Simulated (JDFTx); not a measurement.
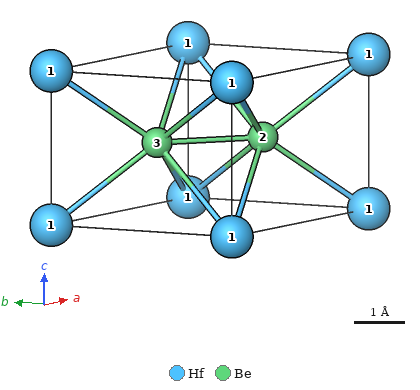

*The starting structure (ball-and-stick view of the cell of the calculation, seen at an oblique angle; atoms are numbered from 1 in the order of the input). An atom can appear more than once, as a periodic image.*

Near neighbours in the periodic cell (some may lie outside the picture): Hf has 12 Be at 2.70 Å; Be has 3 Be at 2.18 Å and 6 Hf at 2.70 Å.

## Geometry relaxation of HfBe$_{2}$ (part 1 of 2)

System: HfBe$_{2}$ (3 atoms in the cell).
Method: Kohn-Sham DFT of a periodic cell, r2SCAN, SG15-PBE-1.2, no spin polarisation (JDFTx 1.7.0 (patched build)).

The structure derives from a Materials Project entry.

### The input
```
include HfBe2.lattice
coords-type Lattice
include HfBe2.ionpos

ion-species pseudo/Hf.upf
ion-species pseudo/Be.upf
elec-cutoff 40 320
elec-ex-corr mgga-x-r2scan mgga-c-r2scan
kpoint-folding 3 3 3
elec-smearing Fermi 0.0018374661
elec-n-bands 24
electronic-SCF nIterations 100 energyDiffThreshold 1e-09
electronic-minimize nIterations 30 energyDiffThreshold 1e-7
forces-output-coords Cartesian
lattice-minimize nIterations 40 energyDiffThreshold 1e-6

dump-name run.$VAR
dump End Ecomponents EigStats BandEigs Kpoints Forces Stress ElecDensity KEdensity
```

### File HfBe2.lattice
```
lattice \
    7.1422224053    -3.5711112026     0.0000000000 \
    0.0000000000     6.1853460424     0.0000000000 \
    0.0000000000     0.0000000000     5.9903528245
```

### File HfBe2.ionpos
```
ion Hf     0.0000000000     0.0000000000     0.0000000000 1
ion Be     0.6666666667     0.3333333333     0.5000000000 1
ion Be     0.3333333333     0.6666666667     0.5000000000 1
```

Machine: 1 thread of AMD EPYC (Zen 3), 32 GiB of memory available, shared host.

Run as:
```bash
jdftx -c 1 -i HfBe2.in -o HfBe2.out
```

### What the program printed
```
*************** JDFTx 1.7.0 (patched build) ***************

Input parsed successfully to the following command list (including defaults):
[... the input with its defaults ...]

---------- Setting up symmetries ----------

Found 24 point-group symmetries of the bravais lattice
Found 24 space-group symmetries with basis
Applied RMS atom displacement 3.36688e-10 bohrs to make symmetries exact.

---------- Initializing the Grid ----------
R =
[      7.14222     -3.57111            0  ]
[            0      6.18535            0  ]
[            0            0      5.99035  ]
unit cell volume = 264.637
G =
[   0.879724   0.507909         -0  ]
[          0    1.01582          0  ]
[          0         -0    1.04888  ]
Minimum fftbox size, Smin = [  60  60  52  ]
Chosen fftbox size, S = [  60  60  54  ]

---------- Initializing tighter grid for wavefunction operations ----------
R =
[      7.14222     -3.57111            0  ]
[            0      6.18535            0  ]
[            0            0      5.99035  ]
unit cell volume = 264.637
G =
[   0.879724   0.507909         -0  ]
[          0    1.01582          0  ]
[          0         -0    1.04888  ]
Minimum fftbox size, Smin = [  44  44  36  ]
Chosen fftbox size, S = [  48  48  36  ]

---------- Exchange Correlation functional ----------
Initialized LibXC exchange functional 'Re-regularized SCAN exchange by Furness et al'
Initialized LibXC correlation functional 'Re-regularized SCAN correlation by Furness et al'

---------- Setting up pseudopotentials ----------
Width of ionic core gaussian charges (only for fluid interactions / plotting) set to 0

Reading pseudopotential file 'pseudo/Hf.upf':
  'Hf' pseudopotential, 'PBE' functional
  Generated using ONCVPSP code by D. R. Hamann
  26 valence electrons, 0 orbitals, 8 projectors, 602 radial grid points, with lMax = 3
  Core radius for overlap checks: 2.66 bohrs.

Reading pseudopotential file 'pseudo/Be.upf':
  'Be' pseudopotential, 'PBE' functional
  Generated using ONCVPSP code by D. R. Hamann
  4 valence electrons, 0 orbitals, 4 projectors, 602 radial grid points, with lMax = 1
  Core radius for overlap checks: 1.95 bohrs.

Initialized 2 species with 3 total atoms.

Folded 1 k-points by 3x3x3 to 27 k-points.

---------- Setting up k-points, bands, fillings ----------
Reduced to 6 k-points under symmetry.
Computing the number of bands and number of electrons
Calculating initial fillings.
nElectrons:  34.000000   nBands: 24   nStates: 6

----- Setting up reduced wavefunction bases (one per k-point) -----
average nbasis = 3202.556 , ideal nbasis = 3197.671

---------- Setting up ewald sum ----------
Optimum gaussian width for ewald sums = 2.132749 bohr.
Real space sum over 1331 unit cells with max indices [  5  5  5  ]
Reciprocal space sum over 2925 terms with max indices [  7  7  6  ]

---------- Allocating electronic variables ----------
Initializing wave functions:  (No orbitals for LCAO)  bandwidth-limited random numbers

--------- Lattice Minimization ---------

Setting the auxilliary hamiltonian equal to the subspace hamiltonian.

-------- Electronic minimization -----------
Will mix electronic and kinetic density at each iteration.
	FillingsUpdate:  mu: +1.738613184  nElectrons: 34.000000
	FillingsUpdate:  mu: -1.987430058  nElectrons: 34.000000
SCF: Cycle:  0   F: -229.172040648820371   dF: -6.922e+01   |Residual|: 1.458e+01   |deigs|: 3.497e+00
	FillingsUpdate:  mu: -2.052693006  nElectrons: 34.000000
SCF: Cycle:  1   F: -230.587928571751121   dF: -1.416e+00   |Residual|: 2.063e+01   |deigs|: 9.613e-01
	FillingsUpdate:  mu: -2.505029751  nElectrons: 34.000000
SCF: Cycle:  2   F: -101.238180817930740   dF: +1.293e+02   |Residual|: 6.990e+01   |deigs|: 5.608e+00
	FillingsUpdate:  mu: -2.703507720  nElectrons: 34.000000
SCF: Cycle:  3   F: -195.872614702171461   dF: -9.463e+01   |Residual|: 4.013e+01   |deigs|: 4.871e+00
	FillingsUpdate:  mu: +0.062415685  nElectrons: 34.000000
SCF: Cycle:  4   F: -237.152023691658826   dF: -4.128e+01   |Residual|: 1.813e+01   |deigs|: 2.534e+00
	FillingsUpdate:  mu: -0.200000000  nElectrons: 34.000000
SCF: Cycle:  5   F: +183.672249609698042   dF: +4.208e+02   |Residual|: 1.093e+02   |deigs|: 9.826e+01
	FillingsUpdate:  mu: -6.073205932  nElectrons: 34.000000
SCF: Cycle:  6   F: +348.826482203128762   dF: +1.652e+02   |Residual|: 1.016e+02   |deigs|: 7.546e+01
	FillingsUpdate:  mu: -3314.515525918  nElectrons: 34.000000
SCF: Cycle:  7   F: +658.702432406735056   dF: +3.099e+02   |Residual|: 1.968e+02   |deigs|: 7.697e+03
	FillingsUpdate:  mu: -4.450487292  nElectrons: 34.000000
SCF: Cycle:  8   F: +449.678335393697125   dF: -2.090e+02   |Residual|: 1.449e+02   |deigs|: 7.841e+03
	FillingsUpdate:  mu: +2.780747996  nElectrons: 34.000000
SCF: Cycle:  9   F: -72.739660993025353   dF: -5.224e+02   |Residual|: 2.429e+01   |deigs|: 2.204e+01
	FillingsUpdate:  mu: -94.431496318  nElectrons: 34.000000
[... 51 further cycles ...]
SCF: Cycle: 61   F: -249.744890353777976   dF: -8.713e-06   |Residual|: 1.185e-02   |deigs|: 3.695e-04
	FillingsUpdate:  mu: +0.589913965  nElectrons: 34.000000
SCF: Cycle: 62   F: -249.744891312754334   dF: -9.590e-07   |Residual|: 8.351e-03   |deigs|: 6.418e-04
	FillingsUpdate:  mu: +0.589777735  nElectrons: 34.000000
SCF: Cycle: 63   F: -249.744893401518368   dF: -2.089e-06   |Residual|: 2.189e-03   |deigs|: 3.688e-04
	FillingsUpdate:  mu: +0.589757266  nElectrons: 34.000000
SCF: Cycle: 64   F: -249.744893486989923   dF: -8.547e-08   |Residual|: 2.288e-03   |deigs|: 9.643e-05
	FillingsUpdate:  mu: +0.589760471  nElectrons: 34.000000
SCF: Cycle: 65   F: -249.744893533823358   dF: -4.683e-08   |Residual|: 1.515e-03   |deigs|: 1.111e-05
	FillingsUpdate:  mu: +0.589766128  nElectrons: 34.000000
SCF: Cycle: 66   F: -249.744893571314719   dF: -3.749e-08   |Residual|: 1.413e-03   |deigs|: 2.677e-05
	FillingsUpdate:  mu: +0.589765227  nElectrons: 34.000000
SCF: Cycle: 67   F: -249.744893582771681   dF: -1.146e-08   |Residual|: 4.686e-04   |deigs|: 9.657e-06
	FillingsUpdate:  mu: +0.589764692  nElectrons: 34.000000
SCF: Cycle: 68   F: -249.744893585390429   dF: -2.619e-09   |Residual|: 8.489e-05   |deigs|: 5.678e-06
	FillingsUpdate:  mu: +0.589763985  nElectrons: 34.000000
SCF: Cycle: 69   F: -249.744893586009852   dF: -6.194e-10   |Residual|: 6.218e-05   |deigs|: 1.957e-06
	FillingsUpdate:  mu: +0.589763935  nElectrons: 34.000000
SCF: Cycle: 70   F: -249.744893586207724   dF: -1.979e-10   |Residual|: 1.999e-05   |deigs|: 7.913e-07
SCF: Converged (|Delta E|<1.000000e-09 for 2 iters).

Setting wave functions to eigenvectors of Hamiltonian
# Lattice vectors:
R =
[      7.14222     -3.57111            0  ]
[            0      6.18535            0  ]
[            0            0      5.99035  ]
unit cell volume = 264.637

# Strain tensor in Cartesian coordinates:
[            0            0            0  ]
[            0            0            0  ]
[            0            0            0  ]

# Stress tensor in Cartesian coordinates [Eh/a0^3]:
[  7.42569e-05            0            0  ]
[            0  7.42569e-05            0  ]
[            0            0  0.000217409  ]

# Ionic positions in lattice coordinates:
ion Hf   0.000000000000000   0.000000000000000   0.000000000000000 1
ion Be   0.666666666666667   0.333333333333333   0.500000000000000 1
ion Be   0.333333333333333   0.666666666666667   0.500000000000000 1

# Forces in Cartesian coordinates:
force Hf   0.000000000000000   0.000000000000000   0.000000000000000 1
force Be   0.000000000000000   0.000000000000000   0.000000000000000 1
force Be  -0.000000000000000   0.000000000000000   0.000000000000000 1

# Energy components:
   Eewald =     -180.7273945893959706
       EH =       65.1316217564551039
     Eloc =     -149.2377578613226490
      Enl =      -68.7431592885429410
      Exc =      -22.8478987532950235
       KE =      106.6804971311031522
-------------------------------------
     Etot =     -249.7440916049982889
       TS =        0.0008019812094244
-------------------------------------
        F =     -249.7448935862077235

LatticeMinimize: Iter:   0  F: -249.744893586207724  |grad|_K:  9.952e-03

-------- Electronic minimization -----------
Will mix electronic and kinetic density at each iteration.
	FillingsUpdate:  mu: +0.589763935  nElectrons: 34.000000
	FillingsUpdate:  mu: +0.592097673  nElectrons: 34.000000
SCF: Cycle:  0   F: -249.744843885562659   dF: -2.536e-04   |Residual|: 9.039e-02   |deigs|: 1.779e-05
	FillingsUpdate:  mu: +0.591526316  nElectrons: 34.000000
SCF: Cycle:  1   F: -249.744970544444072   dF: -1.267e-04   |Residual|: 4.370e-02   |deigs|: 2.905e-03
	FillingsUpdate:  mu: +0.591248874  nElectrons: 34.000000
[... 6 further cycles ...]
SCF: Cycle:  8   F: -249.744989254585704   dF: -6.294e-10   |Residual|: 5.858e-05   |deigs|: 4.812e-06
	FillingsUpdate:  mu: +0.591340287  nElectrons: 34.000000
SCF: Cycle:  9   F: -249.744989254696804   dF: -1.111e-10   |Residual|: 1.414e-05   |deigs|: 2.758e-06
SCF: Converged (|Delta E|<1.000000e-09 for 2 iters).

Setting wave functions to eigenvectors of Hamiltonian
LatticeMinimize: 	Wolfe criterion not satisfied: alpha: 1  (E-E0)/|gdotd0|: -0.965916  gdotd/gdotd0: 0.929378 (taking cubic step)

-------- Electronic minimization -----------
Will mix electronic and kinetic density at each iteration.
	FillingsUpdate:  mu: +0.591340287  nElectrons: 34.000000
	FillingsUpdate:  mu: +0.596013336  nElectrons: 34.000000
SCF: Cycle:  0   F: -249.744584256363225   dF: -1.024e-03   |Residual|: 1.810e-01   |deigs|: 7.055e-05
	FillingsUpdate:  mu: +0.594883295  nElectrons: 34.000000
SCF: Cycle:  1   F: -249.745083700243669   dF: -4.994e-04   |Residual|: 8.763e-02   |deigs|: 5.783e-03
	FillingsUpdate:  mu: +0.594321207  nElectrons: 34.000000
[... 7 further cycles ...]
SCF: Cycle:  9   F: -249.745159350791312   dF: -5.553e-10   |Residual|: 1.212e-04   |deigs|: 7.771e-07
	FillingsUpdate:  mu: +0.594508934  nElectrons: 34.000000
SCF: Cycle: 10   F: -249.745159351053928   dF: -2.626e-10   |Residual|: 2.961e-05   |deigs|: 3.802e-06
SCF: Converged (|Delta E|<1.000000e-09 for 2 iters).

Setting wave functions to eigenvectors of Hamiltonian
# Lattice vectors:
R =
[      7.13201     -3.56601            0  ]
[ -8.25225e-14       6.1765            0  ]
[            0            0      5.96529  ]
unit cell volume = 262.776

# Strain tensor in Cartesian coordinates:
[  -0.00142978 -1.15605e-14            0  ]
[ -1.15542e-14  -0.00142978            0  ]
[            0            0  -0.00418354  ]

# Stress tensor in Cartesian coordinates [Eh/a0^3]:
[  5.01798e-05            0            0  ]
[            0  5.01798e-05            0  ]
[            0            0  0.000177863  ]

# Ionic positions in lattice coordinates:
ion Hf  -0.000000000000000  -0.000000000000000   0.000000000000000 1
ion Be   0.666666666666667   0.333333333333333   0.500000000000000 1
ion Be   0.333333333333333   0.666666666666667   0.500000000000000 1

# Forces in Cartesian coordinates:
force Hf  -0.000000000000000  -0.000000000000000   0.000000000000000 1
force Be  -0.000000000000000  -0.000000000000000   0.000000000000000 1
force Be   0.000000000000000   0.000000000000000   0.000000000000000 1

# Energy components:
   Eewald =     -181.1272042145880050
       EH =       64.9147005719497372
     Eloc =     -148.6286497447144654
      Enl =      -68.7410397362767611
      Exc =      -22.8548191361007085
       KE =      106.6926414214698866
-------------------------------------
     Etot =     -249.7443708382603518
       TS =        0.0007885127935802
-------------------------------------
        F =     -249.7451593510539283

LatticeMinimize: Iter:   1  F: -249.745159351053928  |grad|_K:  7.838e-03  alpha:  3.000e+00  linmin: -9.975e-01

-------- Electronic minimization -----------
Will mix electronic and kinetic density at each iteration.
	FillingsUpdate:  mu: +0.594508934  nElectrons: 34.000000
	FillingsUpdate:  mu: +0.617129745  nElectrons: 34.000000
SCF: Cycle:  0   F: -249.732862101285377   dF: -3.020e-02   |Residual|: 8.893e-01   |deigs|: 1.861e-03
	FillingsUpdate:  mu: +0.612155457  nElectrons: 34.000000
SCF: Cycle:  1   F: -249.743659104121178   dF: -1.080e-02   |Residual|: 4.356e-01   |deigs|: 2.697e-02
	FillingsUpdate:  mu: +0.609231289  nElectrons: 34.000000
[... 9 further cycles ...]
SCF: Cycle: 11   F: -249.745594182002975   dF: -6.285e-10   |Residual|: 1.982e-05   |deigs|: 5.307e-06
	FillingsUpdate:  mu: +0.610240150  nElectrons: 34.000000
SCF: Cycle: 12   F: -249.745594182164865   dF: -1.619e-10   |Residual|: 5.935e-06   |deigs|: 7.287e-07
SCF: Converged (|Delta E|<1.000000e-09 for 2 iters).

Setting wave functions to eigenvectors of Hamiltonian
# Lattice vectors:
R =
[      7.10329     -3.55165            0  ]
[ -3.13691e-13      6.15163            0  ]
[            0            0      5.87815  ]
unit cell volume = 256.856

# Strain tensor in Cartesian coordinates:
[  -0.00545099 -4.38924e-14            0  ]
[ -4.39206e-14  -0.00545099            0  ]
[            0            0   -0.0187308  ]

# Stress tensor in Cartesian coordinates [Eh/a0^3]:
[ -2.75405e-05            0            0  ]
[            0 -2.75405e-05            0  ]
[            0            0  3.37769e-05  ]

# Ionic positions in lattice coordinates:
ion Hf   0.000000000000000  -0.000000000000000   0.000000000000000 1
ion Be   0.666666666666667   0.333333333333333   0.500000000000000 1
ion Be   0.333333333333333   0.666666666666667   0.500000000000000 1

# Forces in Cartesian coordinates:
force Hf  -0.000000000000000  -0.000000000000000   0.000000000000000 1
force Be   0.000000000000000   0.000000000000000  -0.000000000000000 1
force Be   0.000000000000000   0.000000000000000  -0.000000000000000 1

# Energy components:
   Eewald =     -182.4041162061869841
       EH =       64.2357751639372907
     Eloc =     -146.6976608053015241
      Enl =      -68.7328547297737629
      Exc =      -22.8775238069277655
       KE =      106.7315429708472578
-------------------------------------
     Etot =     -249.7448374134054347
       TS =        0.0007567687594175
-------------------------------------
        F =     -249.7455941821648651

LatticeMinimize: Iter:   2  F: -249.745594182164865  |grad|_K:  2.063e-03  alpha:  1.000e+00  linmin: -3.360e-01

-------- Electronic minimization -----------
Will mix electronic and kinetic density at each iteration.
	FillingsUpdate:  mu: +0.610240150  nElectrons: 34.000000
	FillingsUpdate:  mu: +0.609072435  nElectrons: 34.000000
SCF: Cycle:  0   F: -249.745173376520938   dF: -3.325e-03   |Residual|: 1.227e-01   |deigs|: 1.476e-04
	FillingsUpdate:  mu: +0.609442761  nElectrons: 34.000000
SCF: Cycle:  1   F: -249.745571216790267   dF: -3.978e-04   |Residual|: 5.321e-02   |deigs|: 3.003e-03
	FillingsUpdate:  mu: +0.609499082  nElectrons: 34.000000
[... 6 further cycles ...]
SCF: Cycle:  8   F: -249.745632819597517   dF: -8.187e-10   |Residual|: 4.645e-05   |deigs|: 3.273e-06
	FillingsUpdate:  mu: +0.609421968  nElectrons: 34.000000
SCF: Cycle:  9   F: -249.745632819824266   dF: -2.267e-10   |Residual|: 1.288e-05   |deigs|: 2.270e-06
SCF: Converged (|Delta E|<1.000000e-09 for 2 iters).

Setting wave functions to eigenvectors of Hamiltonian
# Lattice vectors:
R =
[      7.11929     -3.55964            0  ]
[ -1.86477e-13      6.16549            0  ]
[            0            0      5.86196  ]
unit cell volume = 257.304

# Strain tensor in Cartesian coordinates:
[  -0.00321086 -2.61804e-14            0  ]
[ -2.61091e-14  -0.00321086            0  ]
[            0            0   -0.0214332  ]

# Stress tensor in Cartesian coordinates [Eh/a0^3]:
[  -7.1799e-06            0            0  ]
[            0  -7.1799e-06            0  ]
[            0            0  1.85853e-05  ]

# Ionic positions in lattice coordinates:
ion Hf   0.000000000000000   0.000000000000000  -0.000000000000000 1
ion Be   0.666666666666667   0.333333333333333   0.500000000000000 1
ion Be   0.333333333333333   0.666666666666667   0.500000000000000 1
```
